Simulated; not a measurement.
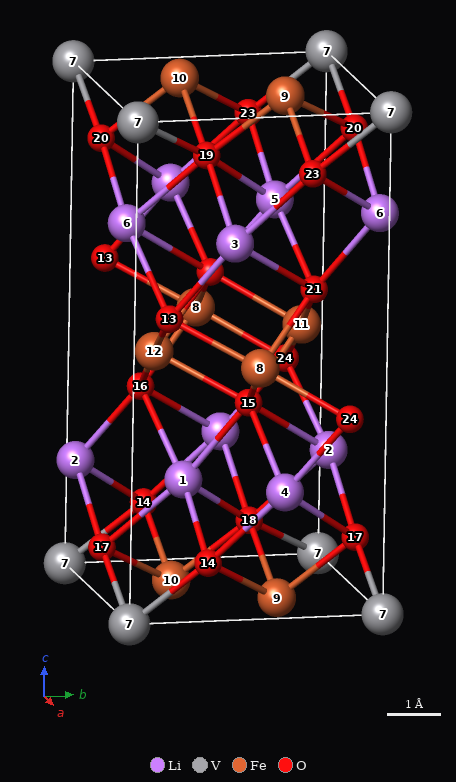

**Figure 1.** The structure as given in the input (ball-and-stick view of the cell of the calculation, seen slightly off an axis; atoms are numbered from 1 in the order of the input).

**Run report: Li6VFe5O12, field-gradient calculation (part 1 of 3)**

The run: field-gradient calculation of Li6VFe5O12 (P1, 24 atoms in the cell). Method and program: DFT, PBE, plane-wave PAW, default files, scalar-relativistic, spin-polarised.

The structure derives from a Materials Project entry. Figures and captions count atoms from 1; the log counts them from 0 in places.

The input:
```yaml
crystal:
  lattice:
    - [5.0797295789, 0.0, 0.0]
    - [2.5346011053, 4.4045426011, 0.0]
    - [0.6745857986, 1.2349956181, 9.99865346]
  atoms:
    - { symbol: Li, position: [0.664709, 0.289837, 0.241943] }
    - { symbol: Li, position: [0.335105, 0.947686, 0.247709] }
    - { symbol: Li, position: [0.999003, 0.392127, 0.750427] }
    - { symbol: Li, position: [0.002777, 0.604722, 0.251147] }
    - { symbol: Li, position: [0.337374, 0.717441, 0.751643] }
    - { symbol: Li, position: [0.662318, 0.049475, 0.757148] }
    - { symbol: V, position: [0.999551, 0.999652, 9.1e-05], spin: 2.0 }
    - { symbol: Fe, position: [0.001894, 0.499456, 0.500368], spin: 5.0 }
    - { symbol: Fe, position: [0.670316, 0.665688, 0.999925], spin: 5.0 }
    - { symbol: Fe, position: [0.32834, 0.3358, 0.999934], spin: 5.0 }
    - { symbol: Fe, position: [0.334681, 0.832662, 0.499983], spin: 5.0 }
    - { symbol: Fe, position: [0.661715, 0.166993, 0.499746], spin: 5.0 }
    - { symbol: O, position: [0.010378, 0.134606, 0.606713] }
    - { symbol: O, position: [0.999165, 0.306878, 0.115884] }
    - { symbol: O, position: [0.667621, 0.541733, 0.390482] }
    - { symbol: O, position: [0.326841, 0.202126, 0.388753] }
    - { symbol: O, position: [0.668258, 0.972143, 0.113886] }
    - { symbol: O, position: [0.332436, 0.639478, 0.113332] }
    - { symbol: O, position: [0.667631, 0.359412, 0.886572] }
    - { symbol: O, position: [0.331292, 0.028489, 0.88676] }
    - { symbol: O, position: [0.663148, 0.794408, 0.610516] }
    - { symbol: O, position: [0.325096, 0.470796, 0.610565] }
    - { symbol: O, position: [0.998612, 0.694294, 0.883573] }
    - { symbol: O, position: [0.011738, 0.854101, 0.392898] }
magnetization:
  spin_polarized: true
kpoints:
  mp_grid: { grid: [5, 5, 3] }
scf:
  occupations: { method: fermi_dirac, width: 0.02 }
hamiltonian:
  xc: pbe
  pseudopotentials: { kind: paw }
output:
  forces: true
  stress: true
  populations: true
  efg:
    quadrupole_moments_barn: { Li: -0.0401, V: -0.052, Fe: 0.16, O: -0.02558 }
    contact_densities: true
  write_density: true
  write_potential: true
  elf: true
  volumetric_format: npy
```

Launched with:
```bash
dft run input.yaml --threads 2 --pin off --max-ram 5120MiB --backend cpu --events-out ev --progress --plain --runs-dir out
```

Log:
```
Warning: where an SCF of this run starts from atoms to list the orders of its open shells, Fe (sites 7, 8, 9, 10, 11, from 0) starts with 4.00 μB on its 3d shell, in the place of the 5.00 μB that the deck gives it: its open shells can hold no more by Hund's first rule. To start from spheres of the given moment, type scf.initial_density.shell_occupations: []
Engine: dft, aarch64-unknown-linux-gnu
Pseudopotentials: kind: paw
Pseudopotential: Li, paw, valence charge 3, recommended cutoff 420 eV (normal), Li.paw
Pseudopotential: V, paw, valence charge 13, recommended cutoff 420 eV (normal), V.paw
Pseudopotential: Fe, paw, valence charge 16, recommended cutoff 420 eV (normal), Fe.paw
Pseudopotential: O, paw, valence charge 6, recommended cutoff 420 eV (normal), O.paw
Functional definition: PBE
  parameter kappa = 0.804
  parameter beta = 0.06672455060314922
  exchange = pbe_x(kappa = kappa, mu = beta*pi^2/3)
  correlation = pbe_c(beta = beta)
Crystal: 24 atoms, lattice volume = 223.709 Å³
Basis set: ecut = 420 eV, 4407 PW (Γ), exchange–correlation on 72×72×144 points (8 copies of the dense FFT grid, shifted against one another)
Bands: 129, of which v1, the nominal top of the filled ones, is band 92 counted from 1 (91 counted from 0)
Symmetry: 1 space group operations
Space group: P1 (ITA 1), of the structure as read, at distance tolerance 6.1e-5 Å
Magnetic group: BNS 1.1 (UNI 1), of the structure as read, at distance tolerance 6.1e-5 Å
k-points: 38 of 75 (time reversal used)
Non-local potential: Li, projectors of the file, l = 0: 3, l = 1: 2, l = 2: 1
Non-local potential: V, projectors of the file, l = 0: 3, l = 1: 2, l = 2: 3, l = 3: 1
Non-local potential: Fe, projectors of the file, l = 0: 3, l = 1: 2, l = 2: 3, l = 3: 1
Non-local potential: O, projectors of the file, l = 0: 2, l = 1: 2, l = 2: 1
PAW form: soft (Blöchl's): semilocal exchange-correlation on the pseudo side does not see the compensation charge
PAW one-centre angular grid: Li, 110 points (default); XC on 64 Gauss nodes
PAW one-centre angular grid: V, 590 points (default); XC on 64 Gauss nodes
PAW one-centre angular grid: Fe, 590 points (default); XC on 64 Gauss nodes
PAW one-centre angular grid: O, 110 points (default); XC on 64 Gauss nodes
Initial density: superposition of atomic densities (chi_scale 0.1, normalization cell, long waves kept (reshape's long-wave potential 0.17 eV rms))
Starting moments: Σ|m| = 27 μB on 6 of 24 sites
Initial wavefunctions: pseudopotential atomic-orbital guess
Functional: x = pbe(κ = 0.804, μ = 0.2195149727645171), c = pbe(β = 0.06672455060314922)
SCF iter   1: F=—  HF=-33362.280681 eV  |F-HF|=—  |Δ(HF+E_count)|=         —  Δρ=1.55e-1 (↑7.36e-2 ↓1.55e-1)  dr2=5.85e1  dr2_m=1.61e1  M=12.574 μB ∫|m|=13.546 μB  β_m=0.30  ethr=3.10e-3  ⟨swp⟩=6.0  Hψ=34382  notcnv=0  defer=126
Mixer restart at iter 1: flushing history
preconditioner: auto → Kerker (q_TF=auto, 2.638 Å⁻¹)  [metal: Δε(μ)=0.009 eV  Ē_g=12.095 eV  σ=0.020 eV  W_gap=0.12  n_scr=68 (ndim 8)  ℏωp=27.5 eV  f_vac=0.000  D(μ)=23.32/eV (n_scr^D=316)]
spin=Collinear: Kerker preconditioning applied to the charge; magnetization (m = ρ↑ − ρ↓) channel mixes plain (no charge-response kernel on spin).
SCF iter   2: F=—  HF=-33361.434368 eV  |F-HF|=—  |Δ(HF+E_count)|=   8.46e-1  Δρ=7.17e-2 (↑6.27e-2 ↓7.17e-2)  dr2=5.05e0  dr2_m=7.84e0  M=15.786 μB ∫|m|=15.958 μB  β_m=0.36  ethr=3.10e-3  ⟨swp⟩=3.0  Hψ=20274  notcnv=0  defer=1596
SCF iter   3: F=—  HF=-33361.247316 eV  |F-HF|=—  |Δ(HF+E_count)|=   1.87e-1  Δρ=4.85e-2 (↑4.38e-2 ↓4.85e-2)  dr2=2.01e0  dr2_m=3.84e0  M=15.980 μB ∫|m|=16.087 μB  β_m=0.59  ethr=2.76e-3  ⟨swp⟩=2.0  Hψ=12515  notcnv=0  defer=1592
SCF iter   4: F=—  HF=-33361.889235 eV  |F-HF|=—  |Δ(HF+E_count)|=         —  Δρ=3.77e-2 (↑3.77e-2 ↓3.58e-2)  dr2=3.66e-1  dr2_m=2.66e0  M=15.000 μB ∫|m|=16.535 μB  β_m=0.68  ethr=1.10e-3  ⟨swp⟩=2.6  Hψ=16776  notcnv=0  defer=1592
Mixer restart at iter 4: flushing history
SCF iter   5: F=—  HF=-33361.843214 eV  |F-HF|=—  |Δ(HF+E_count)|=   4.60e-2  Δρ=2.82e-2 (↑2.16e-2 ↓2.82e-2)  dr2=7.01e-1  dr2_m=1.20e0  M=15.000 μB ∫|m|=17.704 μB  β_m=0.84  ethr=2.00e-4  ⟨swp⟩=2.5  Hψ=19951  notcnv=0  defer=1596
SCF iter   6: F=—  HF=-33361.709081 eV  |F-HF|=—  |Δ(HF+E_count)|=   1.34e-1  Δρ=8.75e-3 (↑6.54e-3 ↓8.75e-3)  dr2=2.26e-1  dr2_m=4.33e-2  M=15.000 μB ∫|m|=17.614 μB  β_m=0.84  ethr=2.00e-4  ⟨swp⟩=3.0  Hψ=18749  notcnv=0  defer=1596
SCF iter   7: F=—  HF=-33361.687554 eV  |F-HF|=—  |Δ(HF+E_count)|=         —  Δρ=2.85e-3 (↑2.85e-3 ↓2.79e-3)  dr2=6.15e-2  dr2_m=7.79e-3  M=15.000 μB ∫|m|=17.892 μB  β_m=0.84  ethr=1.24e-4  ⟨swp⟩=2.8  Hψ=20055  notcnv=0  defer=1587
SCF iter   8: F=—  HF=-33361.689958 eV  |F-HF|=—  |Δ(HF+E_count)|=   2.40e-3  Δρ=3.43e-3 (↑1.05e-3 ↓3.43e-3)  dr2=3.63e-2  dr2_m=4.64e-3  M=15.000 μB ∫|m|=17.749 μB  β_m=0.82  ethr=3.36e-5  ⟨swp⟩=3.0  Hψ=18695  notcnv=0  defer=1587
SCF iter   9: F=—  HF=-33361.689754 eV  |F-HF|=—  |Δ(HF+E_count)|=   2.04e-4  Δρ=1.40e-3 (↑1.00e-3 ↓1.40e-3)  dr2=1.10e-2  dr2_m=4.44e-4  M=15.000 μB ∫|m|=17.780 μB  β_m=0.80  ethr=1.98e-5  ⟨swp⟩=3.0  Hψ=18732  notcnv=0  defer=1590
SCF iter  10: F=—  HF=-33361.689133 eV  |F-HF|=—  |Δ(HF+E_count)|=   6.21e-4  Δρ=6.68e-4 (↑5.73e-4 ↓6.68e-4)  dr2=2.13e-3  dr2_m=3.14e-4  M=15.000 μB ∫|m|=17.790 μB  β_m=0.77  ethr=5.98e-6  ⟨swp⟩=2.0  Hψ=18252  notcnv=0  defer=1590
SCF iter  11: F=—  HF=-33361.689417 eV  |F-HF|=—  |Δ(HF+E_count)|=   2.84e-4  Δρ=2.91e-4 (↑2.35e-4 ↓2.91e-4)  dr2=6.97e-4  dr2_m=3.09e-5  M=15.000 μB ∫|m|=17.799 μB  β_m=0.89  ethr=1.16e-6  ⟨swp⟩=2.0  Hψ=17267  notcnv=0  defer=1590
SCF iter  12: F=—  HF=-33361.689592 eV  |F-HF|=—  |Δ(HF+E_count)|=   1.75e-4  Δρ=2.51e-4 (↑1.33e-4 ↓2.51e-4)  dr2=2.93e-4  dr2_m=1.90e-5  M=15.000 μB ∫|m|=17.794 μB  β_m=0.90  ethr=3.81e-7  ⟨swp⟩=2.0  Hψ=16656  notcnv=0  defer=1590
SCF iter  13: F=—  HF=-33361.689593 eV  |F-HF|=—  |Δ(HF+E_count)|=   7.15e-7  Δρ=2.60e-4 (↑8.50e-5 ↓2.60e-4)  dr2=2.00e-4  dr2_m=2.27e-5  M=15.000 μB ∫|m|=17.793 μB  β_m=0.74  ethr=1.60e-7  ⟨swp⟩=2.0  Hψ=17718  notcnv=0  defer=1590
SCF iter  14: F=—  HF=-33361.689576 eV  |F-HF|=—  |Δ(HF+E_count)|=   1.70e-5  Δρ=7.66e-5 (↑3.87e-5 ↓7.66e-5)  dr2=1.88e-5  dr2_m=3.40e-6  M=15.000 μB ∫|m|=17.790 μB  β_m=0.75  ethr=1.10e-7  ⟨swp⟩=2.0  Hψ=16392  notcnv=0  defer=1590
SCF iter  15: F=—  HF=-33361.689577 eV  |F-HF|=—  |Δ(HF+E_count)|=   8.01e-7  Δρ=6.42e-5 (↑3.09e-5 ↓6.42e-5)  dr2=1.78e-5  dr2_m=1.47e-6  M=15.000 μB ∫|m|=17.789 μB  β_m=0.73  ethr=1.02e-8  ⟨swp⟩=2.1  Hψ=16171  notcnv=0  defer=1590
SCF iter  16: F=—  HF=-33361.689576 eV  |F-HF|=—  |Δ(HF+E_count)|=   2.48e-7  Δρ=4.10e-5 (↑1.09e-5 ↓4.10e-5)  dr2=4.28e-6  dr2_m=9.44e-7  M=15.000 μB ∫|m|=17.791 μB  β_m=0.82  ethr=9.70e-9  ⟨swp⟩=2.3  Hψ=15495  notcnv=0  defer=1590
SCF iter  17: F=—  HF=-33379.417714 eV  |F-HF|=—  |Δ(HF+E_count)|=         —  Δρ=1.97e-1 (↑1.97e-1 ↓1.97e-1)  dr2=8.48e-1  dr2_m=7.86e1  M=3.743 μB ∫|m|=21.943 μB  β_m=1.00  ethr=2.34e-9  ⟨swp⟩=2.0  Hψ=15930  notcnv=0  defer=1590
Mixer restart at iter 17: flushing history
SCF iter  18: F=—  HF=-33361.224773 eV  |F-HF|=—  |Δ(HF+E_count)|=    1.82e1  Δρ=1.53e-2 (↑1.53e-2 ↓1.15e-2)  dr2=1.15e0  dr2_m=2.33e-1  M=3.088 μB ∫|m|=22.189 μB  β_m=0.82  ethr=2.73e-5  ⟨swp⟩=4.7  Hψ=25257  notcnv=0  defer=1590
SCF iter  19: F=—  HF=-33361.363473 eV  |F-HF|=—  |Δ(HF+E_count)|=   1.39e-1  Δρ=1.13e-2 (↑6.33e-3 ↓1.13e-2)  dr2=3.73e-1  dr2_m=8.76e-2  M=3.007 μB ∫|m|=22.509 μB  β_m=0.84  ethr=2.73e-5  ⟨swp⟩=3.2  Hψ=21052  notcnv=0  defer=1575
SCF iter  20: F=—  HF=-33361.332164 eV  |F-HF|=—  |Δ(HF+E_count)|=   3.13e-2  Δρ=7.37e-3 (↑7.37e-3 ↓6.50e-3)  dr2=6.21e-1  dr2_m=3.51e-3  M=3.003 μB ∫|m|=22.383 μB  β_m=0.71  ethr=2.73e-5  ⟨swp⟩=3.5  Hψ=20581  notcnv=0  defer=1575
SCF iter  21: F=—  HF=-33361.259248 eV  |F-HF|=—  |Δ(HF+E_count)|=   7.29e-2  Δρ=3.08e-3 (↑1.84e-3 ↓3.08e-3)  dr2=4.88e-2  dr2_m=4.99e-3  M=3.007 μB ∫|m|=22.599 μB  β_m=0.85  ethr=2.73e-5  ⟨swp⟩=3.0  Hψ=19970  notcnv=0  defer=1575
SCF iter  22: F=—  HF=-33361.273089 eV  |F-HF|=—  |Δ(HF+E_count)|=   1.38e-2  Δρ=2.37e-3 (↑9.18e-4 ↓2.37e-3)  dr2=1.70e-2  dr2_m=2.16e-3  M=3.020 μB ∫|m|=22.635 μB  β_m=0.85  ethr=2.67e-5  ⟨swp⟩=2.5  Hψ=18254  notcnv=0  defer=1575
SCF iter  23: F=—  HF=-33361.273378 eV  |F-HF|=—  |Δ(HF+E_count)|=         —  Δρ=7.15e-4 (↑7.15e-4 ↓5.79e-4)  dr2=2.52e-3  dr2_m=1.47e-4  M=3.024 μB ∫|m|=22.617 μB  ethr=9.31e-6  ⟨swp⟩=2.2  Hψ=17901  notcnv=0  defer=1575
Mixer restart at iter 23: flushing history
SCF iter  24: F=—  HF=-33361.689577 eV  |F-HF|=—  |Δ(HF+E_count)|=         —  Δρ=3.36e-5 (↑1.32e-5 ↓3.36e-5)  dr2=4.47e-6  dr2_m=3.60e-7  M=15.000 μB ∫|m|=17.790 μB  β_m=0.85  ethr=2.34e-9  ⟨swp⟩=3.0  Hψ=24235  notcnv=0  defer=1590
SCF iter  25: F=—  HF=-33361.689577 eV  |F-HF|=—  |Δ(HF+E_count)|=   9.72e-8  Δρ=6.73e-5 (↑2.10e-5 ↓6.73e-5)  dr2=1.56e-5  dr2_m=1.34e-6  M=15.000 μB ∫|m|=17.792 μB  β_m=0.58  ethr=2.34e-9  ⟨swp⟩=2.0  Hψ=18126  notcnv=0  defer=1590  recentre
SCF iter  26: F=—  HF=-33361.689577 eV  |F-HF|=—  |Δ(HF+E_count)|=   1.50e-7  Δρ=1.70e-5 (↑4.41e-6 ↓1.70e-5)  dr2=1.57e-6  dr2_m=1.25e-7  M=15.000 μB ∫|m|=17.791 μB  β_m=0.79  ethr=2.34e-9  ⟨swp⟩=2.0  Hψ=16602  notcnv=0  defer=1590
SCF iter  27: F=—  HF=-33371.200429 eV  |F-HF|=—  |Δ(HF+E_count)|=         —  Δρ=1.15e-1 (↑1.15e-1 ↓1.11e-1)  dr2=1.32e0  dr2_m=2.52e1  M=22.133 μB ∫|m|=24.608 μB  β_m=1.00  ethr=8.58e-10  ⟨swp⟩=2.0  Hψ=16231  notcnv=0  defer=1590
Mixer restart at iter 27: flushing history
SCF iter  28: F=—  HF=-33360.922713 eV  |F-HF|=—  |Δ(HF+E_count)|=    1.03e1  Δρ=2.20e-2 (↑2.20e-2 ↓1.22e-2)  dr2=1.41e0  dr2_m=4.31e-1  M=20.382 μB ∫|m|=23.370 μB  β_m=0.79  ethr=2.73e-5  ⟨swp⟩=4.4  Hψ=23291  notcnv=0  defer=1590
SCF iter  29: F=—  HF=-33360.951438 eV  |F-HF|=—  |Δ(HF+E_count)|=   2.87e-2  Δρ=1.01e-2 (↑6.54e-3 ↓1.01e-2)  dr2=3.02e-1  dr2_m=2.78e-2  M=20.556 μB ∫|m|=23.293 μB  β_m=0.74  ethr=2.73e-5  ⟨swp⟩=3.0  Hψ=20866  notcnv=0  defer=1572
SCF iter  30: F=—  HF=-33360.983545 eV  |F-HF|=—  |Δ(HF+E_count)|=   3.21e-2  Δρ=1.60e-2 (↑1.60e-2 ↓9.89e-3)  dr2=4.10e-1  dr2_m=3.06e-1  M=19.604 μB ∫|m|=22.506 μB  β_m=0.52  ethr=2.73e-5  ⟨swp⟩=3.1  Hψ=19558  notcnv=0  defer=1572
SCF iter  31: F=—  HF=-33361.564243 eV  |F-HF|=—  |Δ(HF+E_count)|=         —  Δρ=5.15e-2 (↑5.04e-2 ↓5.15e-2)  dr2=3.15e-1  dr2_m=5.06e0  M=17.189 μB ∫|m|=20.075 μB  β_m=0.87  ethr=2.73e-5  ⟨swp⟩=2.6  Hψ=19502  notcnv=0  defer=1572
Mixer restart at iter 31: flushing history
SCF iter  32: F=—  HF=-33361.433354 eV  |F-HF|=—  |Δ(HF+E_count)|=   1.31e-1  Δρ=2.39e-2 (↑1.93e-2 ↓2.39e-2)  dr2=2.49e-1  dr2_m=9.02e-1  M=16.851 μB ∫|m|=19.582 μB  β_m=0.93  ethr=2.73e-5  ⟨swp⟩=3.0  Hψ=19043  notcnv=0  defer=1572
SCF iter  33: F=—  HF=-33361.800583 eV  |F-HF|=—  |Δ(HF+E_count)|=         —  Δρ=4.19e-2 (↑4.09e-2 ↓4.19e-2)  dr2=4.71e-1  dr2_m=3.21e0  M=15.000 μB ∫|m|=17.888 μB  β_m=0.93  ethr=2.73e-5  ⟨swp⟩=3.5  Hψ=20680  notcnv=0  defer=1589
Mixer restart at iter 33: flushing history
SCF iter  34: F=—  HF=-33361.798133 eV  |F-HF|=—  |Δ(HF+E_count)|=   2.45e-3  Δρ=1.62e-2 (↑1.38e-2 ↓1.62e-2)  dr2=7.34e-1  dr2_m=2.88e-1  M=15.000 μB ∫|m|=17.599 μB  β_m=0.97  ethr=2.73e-5  ⟨swp⟩=5.0  Hψ=22672  notcnv=0  defer=1587
SCF iter  35: F=—  HF=-33361.885959 eV  |F-HF|=—  |Δ(HF+E_count)|=   8.78e-2  Δρ=2.99e-2 (↑9.25e-3 ↓2.99e-2)  dr2=2.41e0  dr2_m=3.23e-1  M=15.000 μB ∫|m|=17.911 μB  β_m=0.76  ethr=2.73e-5  ⟨swp⟩=4.7  Hψ=28736  notcnv=0  defer=1579  recentre
SCF iter  36: F=—  HF=-33361.687509 eV  |F-HF|=—  |Δ(HF+E_count)|=   1.98e-1  Δρ=2.56e-3 (↑2.56e-3 ↓2.15e-3)  dr2=2.94e-2  dr2_m=5.84e-3  M=15.000 μB ∫|m|=17.749 μB  β_m=0.87  ethr=2.73e-5  ⟨swp⟩=5.0  Hψ=23043  notcnv=0  defer=1590
SCF iter  37: F=—  HF=-33361.690472 eV  |F-HF|=—  |Δ(HF+E_count)|=         —  Δρ=1.63e-3 (↑9.79e-4 ↓1.63e-3)  dr2=1.19e-2  dr2_m=9.24e-4  M=15.000 μB ∫|m|=17.764 μB  ethr=1.61e-5  ⟨swp⟩=3.0  Hψ=18751  notcnv=0  defer=1590
Mixer restart at iter 37: flushing history
SCF iter  38: F=—  HF=-33361.689577 eV  |F-HF|=—  |Δ(HF+E_count)|=         —  Δρ=3.89e-5 (↑1.03e-5 ↓3.89e-5)  dr2=2.38e-6  dr2_m=1.10e-6  M=15.000 μB ∫|m|=17.790 μB  β_m=0.87  ethr=8.58e-10  ⟨swp⟩=3.1  Hψ=24364  notcnv=0  defer=1590
SCF iter  39: F=—  HF=-33361.689577 eV  |F-HF|=—  |Δ(HF+E_count)|=   7.43e-8  Δρ=4.96e-5 (↑1.08e-5 ↓4.96e-5)  dr2=5.33e-6  dr2_m=1.09e-6  M=15.000 μB ∫|m|=17.791 μB  β_m=0.63  ethr=8.58e-10  ⟨swp⟩=2.0  Hψ=18223  notcnv=0  defer=1590
SCF iter  40: F=—  HF=-33361.689577 eV  |F-HF|=—  |Δ(HF+E_count)|=   1.59e-7  Δρ=8.58e-6 (↑4.96e-6 ↓8.58e-6)  dr2=6.91e-8  dr2_m=8.44e-8  M=15.000 μB ∫|m|=17.791 μB  β_m=0.57  ethr=8.58e-10  ⟨swp⟩=2.0  Hψ=16687  notcnv=0  defer=1590
SCF iter  41: F=—  HF=-33361.689577 eV  |F-HF|=—  |Δ(HF+E_count)|=   3.94e-9  Δρ=8.17e-6 (↑2.68e-6 ↓8.17e-6)  dr2=9.92e-8  dr2_m=5.43e-8  M=15.000 μB ∫|m|=17.791 μB  β_m=0.78  ethr=3.77e-11  ⟨swp⟩=2.0  Hψ=14491  notcnv=0  defer=1590
SCF iter  42: F=—  HF=-33361.689577 eV  |F-HF|=—  |Δ(HF+E_count)|=   1.46e-8  Δρ=2.84e-6 (↑1.33e-6 ↓2.84e-6)  dr2=3.05e-8  dr2_m=3.07e-9  M=15.000 μB ∫|m|=17.791 μB  β_m=0.74  ethr=3.77e-11  ⟨swp⟩=2.0  Hψ=13273  notcnv=0  defer=1590
SCF iter  43: F=—  HF=-33361.689577 eV  |F-HF|=—  |Δ(HF+E_count)|=   6.74e-9  Δρ=2.76e-6 (↑1.02e-6 ↓2.76e-6)  dr2=1.15e-8  dr2_m=5.49e-9  M=15.000 μB ∫|m|=17.791 μB  β_m=0.78  ethr=1.67e-11  ⟨swp⟩=2.0  Hψ=16595  notcnv=0  defer=1590
SCF iter  44: F=—  HF=-33361.689577 eV  |F-HF|=—  |Δ(HF+E_count)|=   2.28e-9  Δρ=2.49e-6 (↑4.53e-7 ↓2.49e-6)  dr2=1.10e-8  dr2_m=3.95e-9  M=15.000 μB ∫|m|=17.791 μB  β_m=0.89  ethr=6.30e-12  ⟨swp⟩=2.0  Hψ=11500  notcnv=0  defer=1590
SCF iter  45: F=—  HF=-33361.689577 eV  |F-HF|=—  |Δ(HF+E_count)|=   1.09e-9  Δρ=1.99e-6 (↑5.15e-7 ↓1.99e-6)  dr2=8.36e-9  dr2_m=2.48e-9  M=15.000 μB ∫|m|=17.791 μB  β_m=0.84  ethr=6.02e-12  ⟨swp⟩=2.0  Hψ=14489  notcnv=0  defer=1590
```

The run behind this (24 atoms in its input) needed 17 min (wall time) on 2 threads of Arm Neoverse V2, with a peak memory of 2.5 GiB. The host was shared, and the program was a development build.
